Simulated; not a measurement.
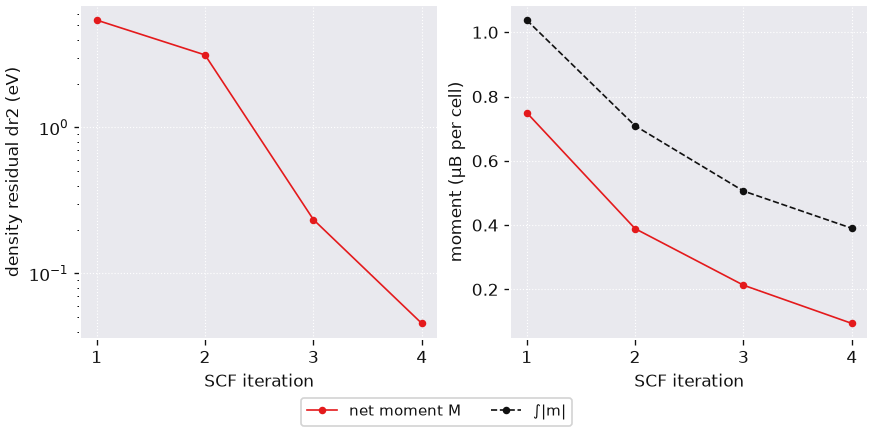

The plot shows the SCF iterations of a calculation: density residual dr2, magnetic moments. dr2 is the charge part; the magnetisation has a residual of its own.

C (4 atoms in the cell), run with an electronic-structure code.

```
crystal:
  lattice:
    - [1.230384123, -2.1292145684, 0.0]
    - [1.230384123, 2.1292145684, 0.0]
    - [0.0, 0.0, 6.4182638261]
  atoms:
    - { symbol: C, position: [0.0832974683, 0.9167025317, 0.75], spin: 3.0 }
    - { symbol: C, position: [0.5832974683, 0.4167025317, 0.25], spin: 3.0 }
    - { symbol: C, position: [0.9167025317, 0.0832974683, 0.25], spin: 3.0 }
    - { symbol: C, position: [0.4167025317, 0.5832974683, 0.75], spin: 1.0 }
  symmetry: { detect: false }
basis:
  ecutwfc: 420
kpoints:
  mp_grid: { grid: [18, 18, 6] }
hamiltonian:
  xc: pbe
  dispersion: d3bj
scf:
  occupations: { method: gaussian, width: 0.1 }
output:
  forces: true
  eigenvalues: true
  stress: true
magnetization:
  spin_polarized: true
```

Launched with:
```bash
dft run input.yaml --threads 1 --pin off --max-ram 2560MiB --backend cpu --events-out ev --progress --plain --runs-dir out
```

Question: How did this run end?

Answer: It was still iterating, at step 4, when the time limit ended it. The residual is still falling at the last step (down to 0.05).

Question: What happens to the magnetisation?

Answer: The net moment goes from 0.8 to 0.1 μB per cell, though in an unconverged run this needn't be final.

The run behind this (4 atoms in its input) was stopped at its time limit after 65 s of wall time on one thread of AMD EPYC (Zen 3), with a peak memory of 1.2 GiB. The host was shared with other jobs. The program was a development build.
